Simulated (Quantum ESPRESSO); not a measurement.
## CaMn2P2: magnetism against volume

Aim: follow moments and order energies of CaMn2P2 with volume.

Calculated with Quantum ESPRESSO 7.5; PBE; plane waves with GBRV 1.5 PBE potentials, no spin-orbit coupling.

**1. Set-up**

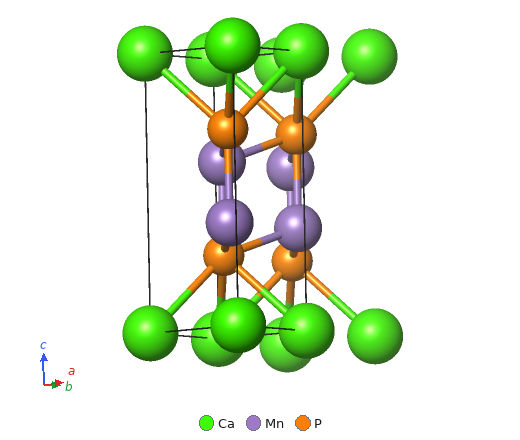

The starting structure, seen slightly off an axis (calcium green, manganese light purple, phosphorus orange). 1×2×1 cells are drawn. Bonds to atoms that aren't drawn are left out. Some periodic images of atoms are drawn too.

The cell comes from Materials Project 2023-11-01, a database of computed structures, and need not be the stable phase.

**2. Volume 0.92, ferro ++**

All lengths scale alike; the factor is that of the volume. Atoms keep their fractional places. Seeded atoms are those given a starting moment.

The input, pw.in:

```
&CONTROL
  calculation = 'scf'
  prefix = 'pwscf'
  outdir = './tmp'
  pseudo_dir = './pseudo'
  disk_io = 'nowf'
  tprnfor = .true.
  tstress = .true.
/
&SYSTEM
  ibrav = 0
  celldm(1) = 8
  nat = 5
  ntyp = 3
  ecutwfc = 40
  ecutrho = 280
  nbnd = 38
  occupations = 'smearing'
  smearing = 'fd'
  degauss = 0.00367493
  nspin = 2
  starting_magnetization(1) = 0
  starting_magnetization(2) = 0.2333
  starting_magnetization(3) = 0
/
&ELECTRONS
  conv_thr = 1d-08
  electron_maxstep = 150
  mixing_beta = 0.3
/
ATOMIC_SPECIES
Ca     40.0780 ca_pbe_v1.uspp.F.UPF
Mn     54.9380 mn_pbe_v1.5.uspp.F.UPF
P      30.9738 p_pbe_v1.5.uspp.F.UPF
CELL_PARAMETERS alat
   0.8717640925174    0.0000000000000    0.0000000000000
  -0.4358820462575    0.7549698502313    0.0000000000000
   0.0000000000000    0.0000000000000    1.5580433881083
ATOMIC_POSITIONS crystal
Ca      0.0000000000    0.0000000000    0.0000000000
Mn      0.3333333300    0.6666666700    0.6166500000
Mn      0.6666666700    0.3333333300    0.3833500000
P       0.6666666700    0.3333333300    0.7180050000
P       0.3333333300    0.6666666700    0.2819950000
K_POINTS automatic
8 8 4 0 0 0
```

The run is started by

```console
OMP_NUM_THREADS=1 mpirun -n 2 pw.x -nk 2 -in pw.in > pw.out
```

The log of the run:

```text
Program PWSCF v.7.5 starts

     Message from routine setup:
     using ibrav=0 with symmetry is DISCOURAGED, use correct ibrav instead

     K-points division:     npool     =       2
     Subspace diagonalization in iterative solution of the eigenvalue problem:

     bravais-lattice index     =            0
     lattice parameter (alat)  =       8.0000  a.u.
     unit-cell volume          =     525.0227 (a.u.)^3
     number of atoms/cell      =            5
     number of atomic types    =            3
     number of electrons       =        50.00
     number of Kohn-Sham states=           38
     kinetic-energy cutoff     =      40.0000  Ry
     charge density cutoff     =     280.0000  Ry
     scf convergence threshold =      1.0E-08
     mixing beta               =       0.3000
     number of iterations used =            8  plain     mixing
     Exchange-correlation=  SLA  PW   PBX  PBC
                           (   1   4   3   4   0   0   0)

     celldm(1)=   8.000000  celldm(2)=   0.000000  celldm(3)=   0.000000
     celldm(4)=   0.000000  celldm(5)=   0.000000  celldm(6)=   0.000000

     crystal axes: (cart. coord. in units of alat)
               a(1) = (   0.871764   0.000000   0.000000 )
               a(2) = (  -0.435882   0.754970   0.000000 )
               a(3) = (   0.000000   0.000000   1.558043 )

     reciprocal axes: (cart. coord. in units 2 pi/alat)
               b(1) = (  1.147099  0.662278 -0.000000 )
               b(2) = (  0.000000  1.324556  0.000000 )
               b(3) = (  0.000000 -0.000000  0.641831 )

     PseudoPot. # 1 for Ca read from file:
     ca_pbe_v1.uspp.F.UPF
     Pseudo is Ultrasoft + core correction, Zval = 10.0

     PseudoPot. # 2 for Mn read from file:
     mn_pbe_v1.5.uspp.F.UPF
     Pseudo is Ultrasoft + core correction, Zval = 15.0

     PseudoPot. # 3 for P  read from file:
     p_pbe_v1.5.uspp.F.UPF
     Pseudo is Ultrasoft + core correction, Zval =  5.0

     atomic species   valence    mass     pseudopotential
     Ca               10.00    40.07800     Ca( 1.00)
     Mn               15.00    54.93800     Mn( 1.00)
     P                 5.00    30.97380     P ( 1.00)

     Starting magnetic structure
     atomic species   magnetization
     Ca              0.000
     Mn              0.233
     P               0.000

     12 Sym. Ops., with inversion, found

   Cartesian axes

     site n.     atom                  positions (alat units)
         1        Ca     tau(   1) = (   0.0000000   0.0000000   0.0000000  )
         2        Mn     tau(   2) = (  -0.0000000   0.5033132   0.9607675  )
         3        Mn     tau(   3) = (   0.4358821   0.2516566   0.5972759  )
         4        P      tau(   4) = (   0.4358821   0.2516566   1.1186829  )
         5        P      tau(   5) = (  -0.0000000   0.5033132   0.4393604  )

     number of k points=    35  Fermi-Dirac smearing, width (Ry)=  0.0037
                       cart. coord. in units 2pi/alat
        k(    1) = (   0.0000000   0.0000000   0.0000000), wk =   0.0039062
        k(    2) = (   0.0000000   0.0000000   0.1604577), wk =   0.0078125
        k(    3) = (   0.0000000   0.0000000  -0.3209153), wk =   0.0039062
        k(    4) = (   0.0000000   0.1655695   0.0000000), wk =   0.0234375
        k(    5) = (   0.0000000   0.1655695   0.1604577), wk =   0.0234375
        [... 30 further k-points ...]

     Dense  grid:    41485 G-vectors     FFT dimensions: (  40,  40,  72)

     Smooth grid:    17865 G-vectors     FFT dimensions: (  30,  30,  54)

     Check: negative core charge=   -0.000032
     Generating pointlists ...
     new r_m :   0.2756 (alat units)  2.2047 (a.u.) for type    1
     new r_m :   0.2151 (alat units)  1.7206 (a.u.) for type    2
     new r_m :   0.2151 (alat units)  1.7206 (a.u.) for type    3

     Initial potential from superposition of free atoms

     starting charge      48.9941, renormalised to      50.0000
     Starting wfcs are   44 randomized atomic wfcs

     Self-consistent Calculation

     iteration #  1     ecut=    40.00 Ry     beta= 0.30
     Davidson diagonalization with overlap
     ethr =  1.00E-02,  avg # of iterations =  3.9

     total energy              =    -528.15610337 Ry
     estimated scf accuracy    <       1.82494689 Ry

     total magnetization       =     4.01 Bohr mag/cell
     absolute magnetization    =     4.49 Bohr mag/cell

     iteration #  2     ecut=    40.00 Ry     beta= 0.30
     Davidson diagonalization with overlap
     ethr =  3.65E-03,  avg # of iterations =  2.5

     total energy              =    -528.33037402 Ry
     estimated scf accuracy    <       1.79794530 Ry

     total magnetization       =     4.19 Bohr mag/cell
     absolute magnetization    =     4.75 Bohr mag/cell

     [... further iterations left out ...]

     iteration # 15     ecut=    40.00 Ry     beta= 0.30
     Davidson diagonalization with overlap
     ethr =  7.62E-11,  avg # of iterations =  3.7

     total energy              =    -528.62183603 Ry
     estimated scf accuracy    <       0.00000005 Ry

     total magnetization       =     3.37 Bohr mag/cell
     absolute magnetization    =     3.82 Bohr mag/cell

     iteration # 16     ecut=    40.00 Ry     beta= 0.30
     Davidson diagonalization with overlap
     ethr =  7.62E-11,  avg # of iterations =  2.0

     Magnetic moment per site  (integrated on atomic sphere of radius R)
     atom   1 (R=0.276)  charge=  8.3361  magn= -0.0021
     atom   2 (R=0.215)  charge= 12.7661  magn=  1.6084
     atom   3 (R=0.215)  charge= 12.7661  magn=  1.6084
     atom   4 (R=0.215)  charge=  2.5794  magn= -0.0628
     atom   5 (R=0.215)  charge=  2.5794  magn= -0.0628

     End of self-consistent calculation

     [... lines left out ...]
     the Fermi energy is    12.2211 ev

!    total energy              =    -528.62183604 Ry
     estimated scf accuracy    <          5.8E-10 Ry
     smearing contrib. (-TS)   =      -0.00190245 Ry
     internal energy E=F+TS    =    -528.61993360 Ry

     The total energy is F=E-TS. E is the sum of the following terms:
     one-electron contribution =    -327.13451949 Ry
     hartree contribution      =     184.51340835 Ry
     xc contribution           =     -77.36777556 Ry
     ewald contribution        =    -308.63104689 Ry

     total magnetization       =     3.37 Bohr mag/cell
     absolute magnetization    =     3.82 Bohr mag/cell

     convergence has been achieved in  16 iterations

     Forces acting on atoms (cartesian axes, Ry/au):

     atom    1 type  1   force =     0.00000000    0.00000000    0.00000000
     atom    2 type  2   force =     0.00000000    0.00000000    0.00914652
     atom    3 type  2   force =     0.00000000    0.00000000   -0.00914652
     atom    4 type  3   force =     0.00000000    0.00000000    0.01674168
     atom    5 type  3   force =     0.00000000    0.00000000   -0.01674168

     Total force =     0.026979     Total SCF correction =     0.000009

     Computing stress (Cartesian axis) and pressure

          total   stress  (Ry/bohr**3)                   (kbar)     P=       93.34
   0.00061683  -0.00000000   0.00000000           90.74       -0.00        0.00
  -0.00000000   0.00061683   0.00000000           -0.00       90.74        0.00
  -0.00000000  -0.00000000   0.00066977           -0.00       -0.00       98.53

=------------------------------------------------------------------------------=
   JOB DONE.
=------------------------------------------------------------------------------=
```

Run time: 94 s. Hardware: 2 MPI ranks of Intel Xeon Platinum 8488C (Sapphire Rapids), shared host; peak memory 0.39 GiB.

Spin moment in the atom's sphere by atom:

| atom | spin moment in the atom's sphere (μB) |
| --- | --- |
| Ca1 | 0.00 |
| Mn2 | 1.61 |
| Mn3 | 1.61 |
| P4 | -0.06 |
| P5 | -0.06 |

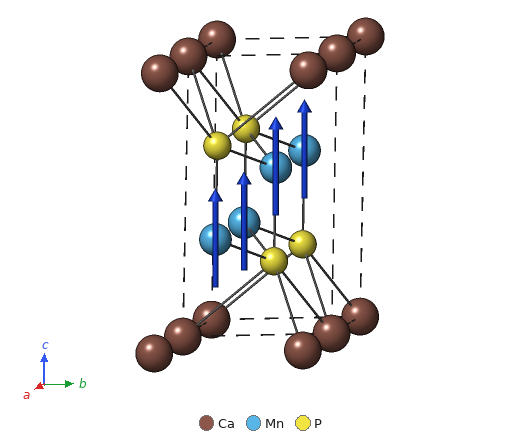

Spin moment in the atom's sphere as arrows, the longest 1.61 μB. Up and down stand for the sign. Arrows give size and sign along the axis of quantisation, drawn up and down the page. Bonds to atoms that aren't drawn are left out. 2×1×1 cells are drawn. Some periodic images of atoms are drawn too.

Numbers from this step:

```
smearing term TS       : 0.02588 eV
pressure               : 9.334 GPa
magnetization          : 3.373 μB
absolute magnetization : 3.819 μB
final state            : ferromagnetic
```

**3. Volume 0.92, antiferro +-**

pw.in: that of step 2 with these lines changed.

```diff
@@ -13,6 +13,6 @@
   nat = 5
-  ntyp = 3
+  ntyp = 4
   ecutwfc = 40
   ecutrho = 280
-  nbnd = 38
+  nbnd = 34
   occupations = 'smearing'
@@ -23,3 +23,4 @@
   starting_magnetization(2) = 0.2333
-  starting_magnetization(3) = 0
+  starting_magnetization(3) = -0.2333
+  starting_magnetization(4) = 0
 /
@@ -32,3 +33,4 @@
 Ca     40.0780 ca_pbe_v1.uspp.F.UPF
-Mn     54.9380 mn_pbe_v1.5.uspp.F.UPF
+Mn1    54.9380 mn_pbe_v1.5.uspp.F.UPF
+Mn2    54.9380 mn_pbe_v1.5.uspp.F.UPF
 P      30.9738 p_pbe_v1.5.uspp.F.UPF
@@ -40,4 +42,4 @@
 Ca      0.0000000000    0.0000000000    0.0000000000
-Mn      0.3333333300    0.6666666700    0.6166500000
-Mn      0.6666666700    0.3333333300    0.3833500000
+Mn1     0.3333333300    0.6666666700    0.6166500000
+Mn2     0.6666666700    0.3333333300    0.3833500000
 P       0.6666666700    0.3333333300    0.7180050000
```

The log of the run:

```text
     [... lines left out ...]
Program PWSCF v.7.5 starts
     [... lines left out ...]
     number of atoms/cell      =            5
     [... lines left out ...]
     number of electrons       =        50.00
     number of Kohn-Sham states=           34
     kinetic-energy cutoff     =      40.0000  Ry
     charge density cutoff     =     280.0000  Ry
     scf convergence threshold =      1.0E-08
     [... lines left out ...]
      6 Sym. Ops. (no inversion) found
     [... lines left out ...]
     number of k points=    35  Fermi-Dirac smearing, width (Ry)=  0.0037
     [... lines left out ...]
     iteration # 18     ecut=    40.00 Ry     beta= 0.30
     [... lines left out ...]
     Magnetic moment per site  (integrated on atomic sphere of radius R)
     atom   1 (R=0.276)  charge=  8.3317  magn= -0.0000
     atom   2 (R=0.215)  charge= 12.7665  magn=  1.6969
     atom   3 (R=0.215)  charge= 12.7665  magn= -1.6964
     atom   4 (R=0.215)  charge=  2.5877  magn= -0.0240
     atom   5 (R=0.215)  charge=  2.5877  magn=  0.0240
     [... lines left out ...]
     the Fermi energy is    12.1596 ev
!    total energy              =    -528.61376215 Ry
     estimated scf accuracy    <          6.1E-09 Ry
     smearing contrib. (-TS)   =      -0.00275710 Ry
     [... lines left out ...]
     total magnetization       =     0.00 Bohr mag/cell
     absolute magnetization    =     4.06 Bohr mag/cell
     convergence has been achieved in  18 iterations
     [... lines left out ...]
     Total force =     0.010013     Total SCF correction =     0.000301
     [... lines left out ...]
          total   stress  (Ry/bohr**3)                   (kbar)     P=      108.25
     [... lines left out ...]
```

It took 1.8 min on 2 MPI ranks; peak memory 0.39 GiB; 3.7 min of CPU time.

Spin moment in the atom's sphere by atom:

| atom | spin moment in the atom's sphere (μB) |
| --- | --- |
| Ca1 | 0.00 |
| Mn2 | 1.70 |
| Mn3 | -1.70 |
| P4 | -0.02 |
| P5 | 0.02 |

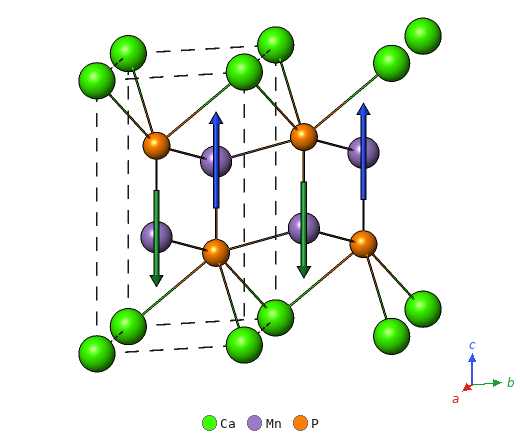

Spin moment in the atom's sphere as arrows, the longest 1.70 μB. Up and down stand for the sign. Arrows give size and sign along the axis of quantisation, drawn up and down the page. The two directions have two colours. Bonds to atoms that aren't drawn are left out. 1×2×1 cells are drawn. Some periodic images of atoms are drawn too.

Read from the output:

* smearing term TS: 0.03751 eV
* pressure: 10.83 GPa
* magnetization: 0 μB
* absolute magnetization: 4.06 μB
* final state: antiferromagnetic

**4. Volume 0.92, no spin polarisation**

pw.in: that of step 3 with these lines changed.

```diff
@@ -13,3 +13,3 @@
   nat = 5
-  ntyp = 4
+  ntyp = 3
   ecutwfc = 40
@@ -20,7 +20,2 @@
   degauss = 0.00367493
-  nspin = 2
-  starting_magnetization(1) = 0
-  starting_magnetization(2) = 0.2333
-  starting_magnetization(3) = -0.2333
-  starting_magnetization(4) = 0
 /
@@ -33,4 +28,3 @@
 Ca     40.0780 ca_pbe_v1.uspp.F.UPF
-Mn1    54.9380 mn_pbe_v1.5.uspp.F.UPF
-Mn2    54.9380 mn_pbe_v1.5.uspp.F.UPF
+Mn     54.9380 mn_pbe_v1.5.uspp.F.UPF
 P      30.9738 p_pbe_v1.5.uspp.F.UPF
@@ -42,4 +36,4 @@
 Ca      0.0000000000    0.0000000000    0.0000000000
-Mn1     0.3333333300    0.6666666700    0.6166500000
-Mn2     0.6666666700    0.3333333300    0.3833500000
+Mn      0.3333333300    0.6666666700    0.6166500000
+Mn      0.6666666700    0.3333333300    0.3833500000
 P       0.6666666700    0.3333333300    0.7180050000
```

The log of the run:

```text
     [... lines left out ...]
Program PWSCF v.7.5 starts
     [... lines left out ...]
     number of atoms/cell      =            5
     [... lines left out ...]
     number of electrons       =        50.00
     number of Kohn-Sham states=           34
     kinetic-energy cutoff     =      40.0000  Ry
     charge density cutoff     =     280.0000  Ry
     scf convergence threshold =      1.0E-08
     [... lines left out ...]
     12 Sym. Ops., with inversion, found
     [... lines left out ...]
     number of k points=    35  Fermi-Dirac smearing, width (Ry)=  0.0037
     [... lines left out ...]
     iteration # 12     ecut=    40.00 Ry     beta= 0.30
     [... lines left out ...]
     the Fermi energy is    12.0825 ev
!    total energy              =    -528.60542172 Ry
     estimated scf accuracy    <          2.8E-09 Ry
     smearing contrib. (-TS)   =      -0.00441589 Ry
     [... lines left out ...]
     convergence has been achieved in  12 iterations
     [... lines left out ...]
     Total force =     0.021226     Total SCF correction =     0.000300
     [... lines left out ...]
          total   stress  (Ry/bohr**3)                   (kbar)     P=       52.13
     [... lines left out ...]
```

Wall time 45 s (2 MPI ranks); peak memory 0.31 GiB.

This step gave:

- smearing term TS: 0.06008 eV
- pressure: 5.213 GPa
- final state: non-magnetic (no spin polarisation)

**5. Volume 1.08, ferro ++**

pw.in: that of step 4 with these lines changed.

```diff
@@ -16,3 +16,3 @@
   ecutrho = 280
-  nbnd = 34
+  nbnd = 38
   occupations = 'smearing'
@@ -20,2 +20,6 @@
   degauss = 0.00367493
+  nspin = 2
+  starting_magnetization(1) = 0
+  starting_magnetization(2) = 0.2333
+  starting_magnetization(3) = 0
 /
@@ -31,5 +35,5 @@
 CELL_PARAMETERS alat
-   0.8717640925174    0.0000000000000    0.0000000000000
-  -0.4358820462575    0.7549698502313    0.0000000000000
-   0.0000000000000    0.0000000000000    1.5580433881083
+   0.9196253889781    0.0000000000000    0.0000000000000
+  -0.4598126944890    0.7964189488259    0.0000000000000
+   0.0000000000000    0.0000000000000    1.6435825576362
 ATOMIC_POSITIONS crystal
```

The log of the run:

```text
     [... lines left out ...]
Program PWSCF v.7.5 starts
     [... lines left out ...]
     number of atoms/cell      =            5
     [... lines left out ...]
     number of electrons       =        50.00
     number of Kohn-Sham states=           38
     kinetic-energy cutoff     =      40.0000  Ry
     charge density cutoff     =     280.0000  Ry
     scf convergence threshold =      1.0E-08
     [... lines left out ...]
     12 Sym. Ops., with inversion, found
     [... lines left out ...]
     number of k points=    35  Fermi-Dirac smearing, width (Ry)=  0.0037
     [... lines left out ...]
     iteration # 14     ecut=    40.00 Ry     beta= 0.30
     [... lines left out ...]
     Magnetic moment per site  (integrated on atomic sphere of radius R)
     atom   1 (R=0.291)  charge=  8.3702  magn=  0.0020
     atom   2 (R=0.227)  charge= 12.9316  magn=  2.2340
     atom   3 (R=0.227)  charge= 12.9316  magn=  2.2340
     atom   4 (R=0.227)  charge=  2.8023  magn= -0.0965
     atom   5 (R=0.227)  charge=  2.8023  magn= -0.0965
     [... lines left out ...]
     the Fermi energy is    10.0449 ev
!    total energy              =    -528.62438160 Ry
     estimated scf accuracy    <          1.8E-09 Ry
     smearing contrib. (-TS)   =      -0.00206161 Ry
     [... lines left out ...]
     total magnetization       =     4.64 Bohr mag/cell
     absolute magnetization    =     5.25 Bohr mag/cell
     convergence has been achieved in  14 iterations
     [... lines left out ...]
     Total force =     0.017496     Total SCF correction =     0.000099
     [... lines left out ...]
          total   stress  (Ry/bohr**3)                   (kbar)     P=      -58.71
     [... lines left out ...]
```

Wall time 75 s (2 MPI ranks); peak memory 0.44 GiB; 2.5 min of CPU time.

Read from the output:

```
smearing term TS       : 0.02805 eV
pressure               : -5.871 GPa
magnetization          : 4.643 μB
absolute magnetization : 5.252 μB
final state            : ferromagnetic
largest moment         : 2.234 μB
```

**6. All points**

The runs not shown differ from these in the moved quantity alone.

States, by row:

| volume | ferro ++ | antiferro +- | no spin polarisation |
| --- | --- | --- | --- |
| 0.92 | ferromagnetic | antiferromagnetic | non-magnetic |
| 0.96 | ferromagnetic | antiferromagnetic | non-magnetic |
| 1 | ferromagnetic | antiferromagnetic | non-magnetic |
| 1.04 | ferromagnetic | antiferromagnetic | non-magnetic |
| 1.08 | ferromagnetic | antiferromagnetic | non-magnetic |

The largest site moment by volume:

| volume (factor) | ferro ++ (μB) | antiferro +- (μB) |
| --- | --- | --- |
| 0.9200 | 1.61 | 1.70 |
| 0.9600 | 1.73 | 2.10 |
| 1.0000 | 1.90 | 2.42 |
| 1.0400 | 2.08 | 2.67 |
| 1.0800 | 2.23 | 2.88 |

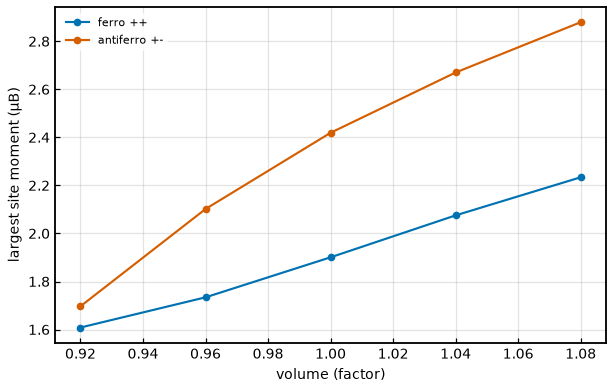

Largest site moment against volume.

Table of energy less that of the parallel start by volume; values in meV a seeded atom:

| volume (factor) | antiferro +- | no spin polarisation |
| --- | --- | --- |
| 0.9200 | 54.9 | 112 |
| 0.9600 | 28.3 | 157 |
| 1.0000 | -15.3 | 206 |
| 1.0400 | -66.8 | 262 |
| 1.0800 | -122 | 324 |

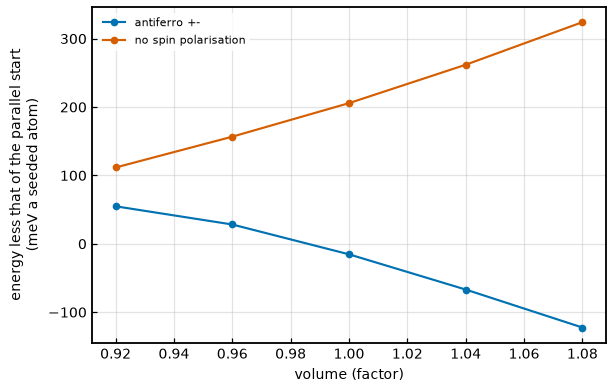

Energy less that of the parallel start against volume.

The energy over the lowest by volume; values in meV an atom:

| volume (factor) | ferro ++ | antiferro +- | no spin polarisation |
| --- | --- | --- | --- |
| 0.9200 | 55.9 | 77.8 | 101 |
| 0.9600 | 28.4 | 39.7 | 91.1 |
| 1.0000 | 21.5 | 15.3 | 104 |
| 1.0400 | 29.4 | 2.65 | 134 |
| 1.0800 | 48.9 | 0 | 179 |

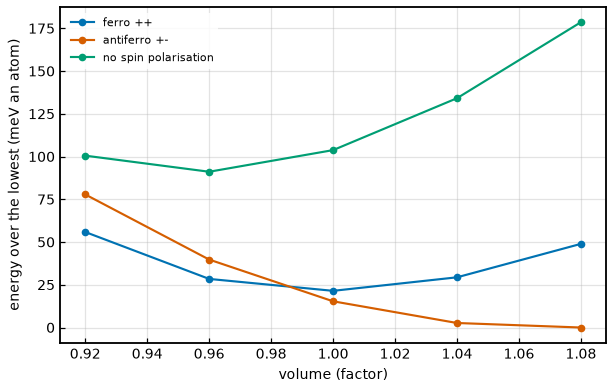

Energy over the lowest against volume.

**7. Summary of results**

```
moment, parallel start       : 1.61 to 2.23 μB
states met from these starts : antiferromagnetic and ferromagnetic
```

What this shows: The moment of the parallel start goes from 1.61 μB at 0.92 to 2.23 μB at 1.08. The net moment of the cell goes from 3.37 to 4.64 μB. The radius of the spheres follows the nearest distance, so part of the change of the site moments is the spheres'. The largest moment of the start antiferro +- lies between 1.70 and 2.88 μB. The start antiferro +- crosses the parallel one in energy within the series: it lies lower at 1, 1.04 and 1.08.

[Logs and program files are shortened in this print: banners, set-up blocks, solver, clock and traceback lines can be left out without a mark of their own.]

[Logs are printed without paths, hosts, clocks, repeated set-up lines and the standing remarks that a program may print on its own settings, such as how far it seeks lower states.]

[Hosts, paths, dates, database ids (printed as entryN), source tags and the programs' standing remarks are cut or masked in the printed files.]

[Where a cell is said to come from a database of computed structures, the database is the Materials Project.]
